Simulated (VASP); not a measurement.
Molecular dynamics, with input and output: B (part 1 of 5)

- system: B (R-3m, 15 atoms in the cell)
- method: Kohn-Sham DFT of a periodic cell, LDA, VASP PAW LDA potentials, recommended, no spin polarisation (VASP 6.6.1)

The structure derives from an entry of the Crystallography Open Database.

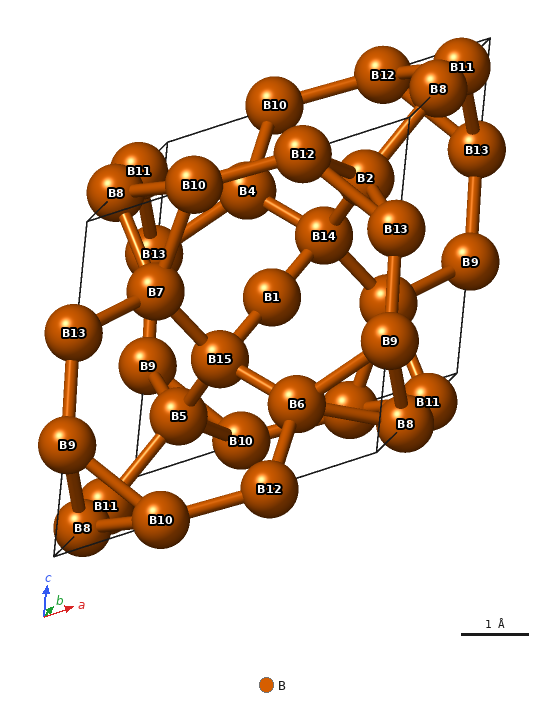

**Figure 1.** The structure as given in the input (ball-and-stick view of the cell of the calculation, seen slightly off an axis; atoms are numbered from 1 in the order of the input).

INCAR
```
SYSTEM = B
  PREC = Accurate
  ENCUT = 520
  EDIFF = 1E-5
  ISMEAR = -1
  SIGMA = 0.05
  LREAL = .False.
  LASPH = .True.
  NELM = 60
  ALGO = Fast
  ISIF = 2
  LWAVE = .False.
  LCHARG = .True.
  GGA = CA
  IBRION = 0
  NSW = 20
  POTIM = 1.0
  TEBEG = 900.0
  TEEND = 900.0
  ISYM = 0
  NELMIN = 4
  RANDOM_SEED = 120523 0 0
  MDALGO = 3
  LANGEVIN_GAMMA = 10
```

KPOINTS
```
Automatic mesh
0
Gamma
  3 3 3
  0 0 0
```

POSCAR
```
B
1.0
    2.7911422500      1.6114667300      4.0167684200
   -2.7911422500      1.6114667300      4.0167684200
    0.0000000000     -3.2229334600      4.0167684200
B
15
Direct
    0.5000000000      0.5000000000      0.5000000000
    0.8039000000      0.3161000000      0.8039000000
    0.8039000000      0.8039000000      0.3161000000
    0.3161000000      0.8039000000      0.8039000000
    0.1961000000      0.6839000000      0.1961000000
    0.6839000000      0.1961000000      0.1961000000
    0.1961000000      0.1961000000      0.6839000000
    0.0060000000      0.3295000000      0.0060000000
    0.0060000000      0.0060000000      0.3295000000
    0.3295000000      0.0060000000      0.0060000000
    0.9940000000      0.6705000000      0.9940000000
    0.6705000000      0.9940000000      0.9940000000
    0.9940000000      0.9940000000      0.6705000000
    0.6192000000      0.6192000000      0.6192000000
    0.3808000000      0.3808000000      0.3808000000
```

Hardware: 1 thread of AMD EPYC (Zen 4), 64 GiB of memory available, shared host.

Launched with:
```bash
cat potpaw_LDA.64/B/POTCAR > POTCAR
mpirun -np 1 vasp_std > vasp.out
```

OSZICAR
```
N       E                     dE             d eps       ncg     rms          rms(c)
DAV:   1     0.106521731104E+03    0.10652E+03   -0.21165E+04   840   0.136E+03
DAV:   2    -0.106235951229E+03   -0.21276E+03   -0.20648E+03  1134   0.254E+02
DAV:   3    -0.114111986068E+03   -0.78760E+01   -0.77341E+01  1016   0.460E+01
DAV:   4    -0.114219441315E+03   -0.10746E+00   -0.10710E+00   984   0.586E+00
DAV:   5    -0.114221347296E+03   -0.19060E-02   -0.19055E-02   998   0.705E-01    0.132E+01
RMM:   6    -0.108399892696E+03    0.58215E+01   -0.90710E+00   840   0.122E+01    0.679E+00
RMM:   7    -0.107050846377E+03    0.13490E+01   -0.22900E+00   840   0.656E+00    0.341E+00
RMM:   8    -0.106768573480E+03    0.28227E+00   -0.94163E-01   840   0.419E+00    0.103E+00
RMM:   9    -0.106768860074E+03   -0.28659E-03   -0.12538E-01   840   0.163E+00    0.485E-01
RMM:  10    -0.106767549876E+03    0.13102E-02   -0.20866E-02   844   0.678E-01    0.723E-02
RMM:  11    -0.106767775569E+03   -0.22569E-03   -0.34625E-03   861   0.236E-01    0.485E-02
RMM:  12    -0.106767832450E+03   -0.56881E-04   -0.76110E-04   851   0.111E-01    0.128E-02
RMM:  13    -0.106767837647E+03   -0.51975E-05   -0.14404E-04   764   0.484E-02    0.777E-03
RMM:  14    -0.106767840674E+03   -0.30271E-05   -0.33210E-05   595   0.209E-02
      1 T=   896. E= -.10503077E+03 F= -.10676784E+03 E0= -.10672794E+03  EK= 0.17371E+01 SP= 0.00E+00 SK= 0.00E+00
       N       E                     dE             d eps       ncg     rms          rms(c)
DAV:   1    -0.106936171149E+03   -0.16833E+00   -0.26738E+00   912   0.952E+00    0.723E-01
RMM:   2    -0.106921691600E+03    0.14480E-01   -0.55485E-02   840   0.127E+00    0.272E-01
RMM:   3    -0.106920079241E+03    0.16124E-02   -0.64357E-03   840   0.433E-01    0.153E-01
RMM:   4    -0.106919723355E+03    0.35589E-03   -0.20295E-03   840   0.204E-01    0.537E-02
RMM:   5    -0.106919712676E+03    0.10679E-04   -0.31319E-04   854   0.840E-02    0.225E-02
RMM:   6    -0.106919713303E+03   -0.62687E-06   -0.62385E-05   764   0.352E-02
      2 T=   959. E= -.10506067E+03 F= -.10691971E+03 E0= -.10688510E+03  EK= 0.18590E+01 SP= 0.00E+00 SK= 0.00E+00
       N       E                     dE             d eps       ncg     rms          rms(c)
DAV:   1    -0.107074729447E+03   -0.15502E+00   -0.15748E-01  1002   0.232E+00    0.123E-01
RMM:   2    -0.107075078778E+03   -0.34933E-03   -0.90958E-03   840   0.605E-01    0.673E-02
RMM:   3    -0.107075037948E+03    0.40829E-04   -0.59878E-04   840   0.158E-01    0.359E-02
RMM:   4    -0.107075019960E+03    0.17988E-04   -0.14654E-04   840   0.578E-02    0.122E-02
RMM:   5    -0.107075020019E+03   -0.58899E-07   -0.18158E-05   533   0.218E-02
      3 T=  1032. E= -.10507342E+03 F= -.10707502E+03 E0= -.10704604E+03  EK= 0.20016E+01 SP= 0.00E+00 SK= 0.00E+00
       N       E                     dE             d eps       ncg     rms          rms(c)
DAV:   1    -0.107198516910E+03   -0.12350E+00   -0.14377E-01  1002   0.229E+00    0.136E-01
RMM:   2    -0.107198845745E+03   -0.32884E-03   -0.90774E-03   840   0.604E-01    0.653E-02
RMM:   3    -0.107198815029E+03    0.30716E-04   -0.69747E-04   840   0.163E-01    0.300E-02
RMM:   4    -0.107198804169E+03    0.10860E-04   -0.12191E-04   840   0.563E-02    0.142E-02
RMM:   5    -0.107198803258E+03    0.91058E-06   -0.23928E-05   544   0.235E-02
      4 T=  1067. E= -.10513087E+03 F= -.10719880E+03 E0= -.10717449E+03  EK= 0.20679E+01 SP= 0.00E+00 SK= 0.00E+00
       N       E                     dE             d eps       ncg     rms          rms(c)
DAV:   1    -0.107280864420E+03   -0.82060E-01   -0.14651E-01   894   0.233E+00    0.119E-01
RMM:   2    -0.107281393549E+03   -0.52913E-03   -0.96095E-03   840   0.627E-01    0.624E-02
RMM:   3    -0.107281363452E+03    0.30097E-04   -0.67685E-04   840   0.166E-01    0.336E-02
RMM:   4    -0.107281349555E+03    0.13897E-04   -0.16314E-04   840   0.609E-02    0.119E-02
RMM:   5    -0.107281349149E+03    0.40633E-06   -0.18568E-05   530   0.228E-02
      5 T=  1103. E= -.10514198E+03 F= -.10728135E+03 E0= -.10726047E+03  EK= 0.21394E+01 SP= 0.00E+00 SK= 0.00E+00
       N       E                     dE             d eps       ncg     rms          rms(c)
DAV:   1    -0.107321368907E+03   -0.40019E-01   -0.12595E-01   912   0.219E+00    0.109E-01
RMM:   2    -0.107321907924E+03   -0.53902E-03   -0.92684E-03   840   0.620E-01    0.589E-02
RMM:   3    -0.107321891467E+03    0.16457E-04   -0.63952E-04   840   0.162E-01    0.286E-02
RMM:   4    -0.107321884158E+03    0.73091E-05   -0.11457E-04   840   0.544E-02    0.125E-02
RMM:   5    -0.107321883495E+03    0.66284E-06   -0.16445E-05   525   0.204E-02
      6 T=  1123. E= -.10514362E+03 F= -.10732188E+03 E0= -.10730321E+03  EK= 0.21783E+01 SP= 0.00E+00 SK= 0.00E+00
       N       E                     dE             d eps       ncg     rms          rms(c)
DAV:   1    -0.107304224871E+03    0.17659E-01   -0.11440E-01   906   0.224E+00    0.938E-02
RMM:   2    -0.107304855633E+03   -0.63076E-03   -0.93842E-03   840   0.630E-01    0.504E-02
RMM:   3    -0.107304858834E+03   -0.32009E-05   -0.68129E-04   840   0.165E-01    0.211E-02
RMM:   4    -0.107304859799E+03   -0.96586E-06   -0.85524E-05   841   0.511E-02
      7 T=  1127. E= -.10511945E+03 F= -.10730486E+03 E0= -.10728750E+03  EK= 0.21854E+01 SP= 0.00E+00 SK= 0.00E+00
       N       E                     dE             d eps       ncg     rms          rms(c)
DAV:   1    -0.107230771023E+03    0.74088E-01   -0.12345E-01   894   0.231E+00    0.958E-02
RMM:   2    -0.107231469421E+03   -0.69840E-03   -0.98434E-03   840   0.639E-01    0.551E-02
RMM:   3    -0.107231463090E+03    0.63307E-05   -0.64280E-04   840   0.163E-01    0.289E-02
RMM:   4    -0.107231455187E+03    0.79035E-05   -0.12367E-04   840   0.550E-02    0.105E-02
RMM:   5    -0.107231455136E+03    0.50091E-07   -0.15815E-05   525   0.204E-02
      8 T=  1129. E= -.10504286E+03 F= -.10723146E+03 E0= -.10721477E+03  EK= 0.21886E+01 SP= 0.00E+00 SK= 0.00E+00
       N       E                     dE             d eps       ncg     rms          rms(c)
DAV:   1    -0.107111203575E+03    0.12025E+00   -0.12482E-01   888   0.227E+00    0.103E-01
RMM:   2    -0.107111896438E+03   -0.69286E-03   -0.99319E-03   840   0.631E-01    0.538E-02
RMM:   3    -0.107111896682E+03   -0.24474E-06   -0.67922E-04   840   0.169E-01    0.236E-02
RMM:   4    -0.107111894453E+03    0.22298E-05   -0.94921E-05   841   0.523E-02
      9 T=  1074. E= -.10503021E+03 F= -.10711189E+03 E0= -.10709550E+03  EK= 0.20817E+01 SP= 0.00E+00 SK= 0.00E+00
       N       E                     dE             d eps       ncg     rms          rms(c)
DAV:   1    -0.106956539986E+03    0.15536E+00   -0.97251E-02   912   0.202E+00    0.850E-02
RMM:   2    -0.106957131107E+03   -0.59112E-03   -0.82941E-03   840   0.586E-01    0.494E-02
RMM:   3    -0.106957120973E+03    0.10134E-04   -0.58196E-04   840   0.153E-01    0.209E-02
RMM:   4    -0.106957120168E+03    0.80520E-06   -0.80248E-05   840   0.475E-02
     10 T=   946. E= -.10512320E+03 F= -.10695712E+03 E0= -.10694082E+03  EK= 0.18339E+01 SP= 0.00E+00 SK= 0.00E+00
       N       E                     dE             d eps       ncg     rms          rms(c)
DAV:   1    -0.106783668893E+03    0.17345E+00   -0.99569E-02   900   0.198E+00    0.826E-02
RMM:   2    -0.106784183233E+03   -0.51434E-03   -0.74368E-03   840   0.538E-01    0.491E-02
RMM:   3    -0.106784161238E+03    0.21996E-04   -0.60902E-04   840   0.149E-01    0.196E-02
RMM:   4    -0.106784161154E+03    0.83946E-07   -0.85260E-05   838   0.484E-02
     11 T=   846. E= -.10514423E+03 F= -.10678416E+03 E0= -.10676810E+03  EK= 0.16399E+01 SP= 0.00E+00 SK= 0.00E+00
       N       E                     dE             d eps       ncg     rms          rms(c)
DAV:   1    -0.106616393919E+03    0.16777E+00   -0.13624E-01   888   0.223E+00    0.994E-02
RMM:   2    -0.106616865784E+03   -0.47187E-03   -0.83193E-03   840   0.575E-01    0.565E-02
RMM:   3    -0.106616835004E+03    0.30780E-04   -0.80729E-04   840   0.167E-01    0.194E-02
RMM:   4    -0.106616839058E+03   -0.40539E-05   -0.97474E-05   843   0.540E-02
     12 T=   816. E= -.10503551E+03 F= -.10661684E+03 E0= -.10660117E+03  EK= 0.15813E+01 SP= 0.00E+00 SK= 0.00E+00
       N       E                     dE             d eps       ncg     rms          rms(c)
DAV:   1    -0.106452701057E+03    0.16413E+00   -0.14604E-01   912   0.236E+00    0.102E-01
RMM:   2    -0.106453219293E+03   -0.51824E-03   -0.89191E-03   840   0.583E-01    0.578E-02
RMM:   3    -0.106453206956E+03    0.12337E-04   -0.82001E-04   840   0.168E-01    0.229E-02
RMM:   4    -0.106453206794E+03    0.16210E-06   -0.10437E-04   850   0.539E-02    0.107E-02
RMM:   5    -0.106453207206E+03   -0.41278E-06   -0.21012E-05   535   0.219E-02
     13 T=   769. E= -.10496214E+03 F= -.10645321E+03 E0= -.10643771E+03  EK= 0.14911E+01 SP= 0.00E+00 SK= 0.00E+00
       N       E                     dE             d eps       ncg     rms          rms(c)
DAV:   1    -0.106340023221E+03    0.11318E+00   -0.13029E-01   918   0.222E+00    0.968E-02
RMM:   2    -0.106340471865E+03   -0.44864E-03   -0.78607E-03   840   0.554E-01    0.562E-02
RMM:   3    -0.106340425999E+03    0.45866E-04   -0.75178E-04   840   0.161E-01    0.187E-02
RMM:   4    -0.106340428288E+03   -0.22890E-05   -0.10065E-04   843   0.534E-02    0.836E-03
RMM:   5    -0.106340429042E+03   -0.75365E-06   -0.16152E-05   526   0.198E-02
     14 T=   705. E= -.10497259E+03 F= -.10634043E+03 E0= -.10632473E+03  EK= 0.13678E+01 SP= 0.00E+00 SK= 0.00E+00
       N       E                     dE             d eps       ncg     rms          rms(c)
DAV:   1    -0.106292402969E+03    0.48025E-01   -0.13167E-01   876   0.217E+00    0.100E-01
RMM:   2    -0.106292882207E+03   -0.47924E-03   -0.81607E-03   840   0.555E-01    0.563E-02
RMM:   3    -0.106292872311E+03    0.98960E-05   -0.63245E-04   840   0.155E-01    0.285E-02
RMM:   4    -0.106292866737E+03    0.55742E-05   -0.10656E-04   843   0.526E-02    0.110E-02
RMM:   5    -0.106292866858E+03   -0.12032E-06   -0.16550E-05   529   0.201E-02
     15 T=   665. E= -.10500437E+03 F= -.10629287E+03 E0= -.10627640E+03  EK= 0.12885E+01 SP= 0.00E+00 SK= 0.00E+00
       N       E                     dE             d eps       ncg     rms          rms(c)
DAV:   1    -0.106295642773E+03   -0.27760E-02   -0.96362E-02   954   0.185E+00    0.791E-02
RMM:   2    -0.106296126502E+03   -0.48373E-03   -0.66994E-03   840   0.516E-01    0.435E-02
RMM:   3    -0.106296120217E+03    0.62842E-05   -0.48314E-04   840   0.138E-01    0.179E-02
RMM:   4    -0.106296120841E+03   -0.62337E-06   -0.73473E-05   842   0.448E-02
     16 T=   657. E= -.10502198E+03 F= -.10629612E+03 E0= -.10627883E+03  EK= 0.12741E+01 SP= 0.00E+00 SK= 0.00E+00
       N       E                     dE             d eps       ncg     rms          rms(c)
DAV:   1    -0.106361786471E+03   -0.65666E-01   -0.15856E-01   908   0.239E+00    0.110E-01
RMM:   2    -0.106362239858E+03   -0.45339E-03   -0.93892E-03   840   0.602E-01    0.624E-02
RMM:   3    -0.106362200178E+03    0.39680E-04   -0.88327E-04   840   0.172E-01    0.244E-02
RMM:   4    -0.106362198972E+03    0.12060E-05   -0.12321E-04   841   0.587E-02    0.105E-02
RMM:   5    -0.106362199705E+03   -0.73314E-06   -0.22610E-05   541   0.230E-02
     17 T=   719. E= -.10496832E+03 F= -.10636220E+03 E0= -.10634418E+03  EK= 0.13939E+01 SP= 0.00E+00 SK= 0.00E+00
       N       E                     dE             d eps       ncg     rms          rms(c)
DAV:   1    -0.106480175270E+03   -0.11798E+00   -0.12057E-01   924   0.213E+00    0.833E-02
RMM:   2    -0.106480833343E+03   -0.65807E-03   -0.89715E-03   840   0.598E-01    0.499E-02
RMM:   3    -0.106480825789E+03    0.75546E-05   -0.65596E-04   840   0.159E-01    0.234E-02
RMM:   4    -0.106480823840E+03    0.19491E-05   -0.10134E-04   841   0.533E-02    0.979E-03
RMM:   5    -0.106480824347E+03   -0.50685E-06   -0.16308E-05   519   0.203E-02
     18 T=   780. E= -.10496795E+03 F= -.10648082E+03 E0= -.10646230E+03  EK= 0.15129E+01 SP= 0.00E+00 SK= 0.00E+00
       N       E                     dE             d eps       ncg     rms          rms(c)
DAV:   1    -0.106623283351E+03   -0.14246E+00   -0.10709E-01   924   0.211E+00    0.775E-02
RMM:   2    -0.106624024726E+03   -0.74138E-03   -0.91817E-03   840   0.611E-01    0.470E-02
RMM:   3    -0.106624024139E+03    0.58717E-06   -0.57691E-04   841   0.156E-01    0.236E-02
RMM:   4    -0.106624019506E+03    0.46329E-05   -0.99925E-05   842   0.518E-02
     19 T=   835. E= -.10500558E+03 F= -.10662402E+03 E0= -.10660538E+03  EK= 0.16184E+01 SP= 0.00E+00 SK= 0.00E+00
       N       E                     dE             d eps       ncg     rms          rms(c)
DAV:   1    -0.106789645268E+03   -0.16562E+00   -0.12849E-01   906   0.228E+00    0.907E-02
RMM:   2    -0.106790354041E+03   -0.70877E-03   -0.10441E-02   840   0.648E-01    0.516E-02
RMM:   3    -0.106790358510E+03   -0.44693E-05   -0.75088E-04   840   0.171E-01    0.237E-02
RMM:   4    -0.106790359045E+03   -0.53479E-06   -0.10371E-04   843   0.548E-02    0.116E-02
RMM:   5    -0.106790359476E+03   -0.43091E-06   -0.19104E-05   537   0.211E-02
     20 T=   895. E= -.10505568E+03 F= -.10679036E+03 E0= -.10677154E+03  EK= 0.17347E+01 SP= 0.00E+00 SK= 0.00E+00
```

Parts of OUTCAR
```
SYSTEM = B
   PREC = Accurate
   ENCUT = 520
   EDIFF = 1E-5
   ISMEAR = -1
   LREAL = .False.
   LASPH = .True.
   NELM = 60
   ISIF = 2
   GGA = CA
   IBRION = 0
   NSW = 20
   POTIM = 1.0
   TEBEG = 900.0
   ISYM = 0
   NELMIN = 4

 ion  position               nearest neighbor table
   1  0.500  0.500  0.500-  14 1.44  15 1.44
   2  0.804  0.316  0.804-  14 1.59   7 1.76   6 1.76   8 1.78  13 1.80  12 1.80
   3  0.804  0.804  0.316-  14 1.59   6 1.76   5 1.76   9 1.78  12 1.80  11 1.80
   4  0.316  0.804  0.804-  14 1.59   7 1.76   5 1.76  10 1.78  13 1.80  11 1.80
   5  0.196  0.684  0.196-  15 1.59   3 1.76   4 1.76  11 1.78   9 1.80  10 1.80
   6  0.684  0.196  0.196-  15 1.59   3 1.76   2 1.76  12 1.78   9 1.80   8 1.80
   7  0.196  0.196  0.684-  15 1.59   4 1.76   2 1.76  13 1.78   8 1.80  10 1.80
   8  0.006  0.330  0.006-  11 1.71   2 1.78   7 1.80   6 1.80  10 1.81   9 1.81
   9  0.006  0.006  0.330-  13 1.71   3 1.78   6 1.80   5 1.80  10 1.81   8 1.81
  10  0.330  0.006  0.006-  12 1.71   4 1.78   7 1.80   5 1.80   8 1.81   9 1.81
  11  0.994  0.670  0.994-   8 1.71   5 1.78   3 1.80   4 1.80  12 1.81  13 1.81
  12  0.670  0.994  0.994-  10 1.71   6 1.78   3 1.80   2 1.80  11 1.81  13 1.81
  13  0.994  0.994  0.670-   9 1.71   7 1.78   2 1.80   4 1.80  11 1.81  12 1.81
  14  0.619  0.619  0.619-   1 1.44   2 1.59   4 1.59   3 1.59
  15  0.381  0.381  0.381-   1 1.44   5 1.59   6 1.59   7 1.59

IMPORTANT INFORMATION: All symmetrisations will be switched off!
NOSYMM: (Re-)initialisation of all symmetry stuff for point group C_1.

----------------------------------------------------------------------------------------

                                     Primitive cell

  volume of cell :     108.4005

  direct lattice vectors                    reciprocal lattice vectors
     2.791142250  1.611466730  4.016768420     0.179138129  0.103425447  0.082985450
    -2.791142250  1.611466730  4.016768420    -0.179138129  0.103425447  0.082985450
     0.000000000 -3.222933460  4.016768420     0.000000000 -0.206850894  0.082985450

  length of vectors
     5.149925108  5.149925108  5.149925109     0.222876372  0.222876372  0.222876372

  position of ions in fractional coordinates (direct lattice)
     0.500000000  0.500000000  0.500000000
     0.803900000  0.316100000  0.803900000
     0.803900000  0.803900000  0.316100000
     0.316100000  0.803900000  0.803900000
     0.196100000  0.683900000  0.196100000
     0.683900000  0.196100000  0.196100000
     0.196100000  0.196100000  0.683900000
     0.006000000  0.329500000  0.006000000
     0.006000000  0.006000000  0.329500000
     0.329500000  0.006000000  0.006000000
     0.994000000  0.670500000  0.994000000
     0.670500000  0.994000000  0.994000000
     0.994000000  0.994000000  0.670500000
     0.619200000  0.619200000  0.619200000
     0.380800000  0.380800000  0.380800000

  ion indices of the primitive-cell ions
   primitive index   ion index
                 1           1
                 2           2
                 3           3
                 4           4
                 5           5
                 6           6
                 7           7
                 8           8
                 9           9
                10          10
                11          11
                12          12
                13          13
                14          14
                15          15

----------------------------------------------------------------------------------------

 KPOINTS: Automatic mesh

Automatic generation of k-mesh.
 Grid dimensions read from file:
 generate k-points for:    3    3    3

 Generating k-lattice:

  Cartesian coordinates                     Fractional coordinates (reciprocal lattice)
     0.059712710  0.034475149  0.027661817     0.333333333 -0.000000000 -0.000000000
    -0.059712710  0.034475149  0.027661817    -0.000000000  0.333333333 -0.000000000
     0.000000000 -0.068950298  0.027661817    -0.000000000 -0.000000000  0.333333333

  Length of vectors
     0.074292124  0.074292124  0.074292124

  Shift w.r.t. Gamma in fractional coordinates (k-lattice)
     0.000000000  0.000000000  0.000000000

 Subroutine IBZKPT returns following result:
 ===========================================

 Found     14 irreducible k-points:

 Following reciprocal coordinates:
            Coordinates               Weight
  0.000000  0.000000  0.000000      1.000000
  0.333333  0.000000  0.000000      2.000000
  0.000000  0.333333  0.000000      2.000000
  0.000000  0.000000  0.333333      2.000000
  0.333333  0.333333  0.000000      2.000000
 -0.333333 -0.000000 -0.333333      2.000000
  0.000000  0.333333  0.333333      2.000000
 -0.333333  0.333333  0.000000      2.000000
  0.333333  0.000000 -0.333333      2.000000
 -0.000000 -0.333333  0.333333      2.000000
  0.333333  0.333333  0.333333      2.000000
 -0.333333  0.333333  0.333333      2.000000
  0.333333 -0.333333  0.333333      2.000000
  0.333333  0.333333 -0.333333      2.000000
```

Cost: the LDA dynamics run behind this (15 atoms in its input) took 4.8 min on one MPI rank of AMD EPYC 9R14 (Zen 4). The machine was shared, so the time is rough.
